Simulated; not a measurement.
# Relaxation around Zn on the S site in ZnS

Zn on the S site in ZnS, a crystal with space group F4̄3m: charge state −1, in a supercell of 54 atoms whose total spin moment was set to 1 μB. The atoms were relaxed with PBE.

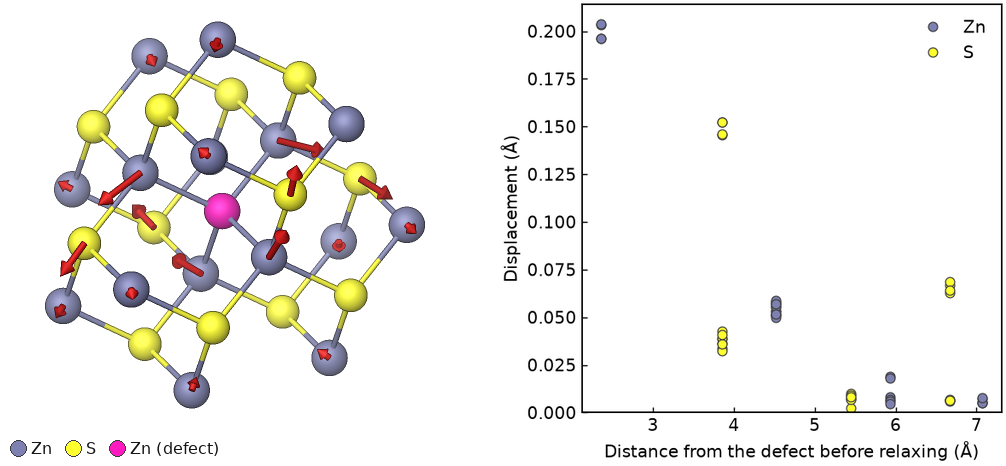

Left: the surroundings of the defect before relaxing, with arrows 7 times as long as the displacements. Right: how far each other atom moves.

The nearest neighbours of the Zn atom are four Zn. Their distance from it grows from 2.36 to 2.47 Å on average. Most of their motion is sideways. The largest displacement of another atom is 0.20 Å; beyond 5.8 Å, half the shortest distance between a defect and its periodic image, no atom moves by more than 0.07 Å.

Run time: 2.7 min on 4 threads of Arm Neoverse V1, shared host (relaxation of atoms, PBE, spin-polarised, Zn14S13, 54 atoms, charge -1, k-mesh 1×1×1, cutoff 420 eV).
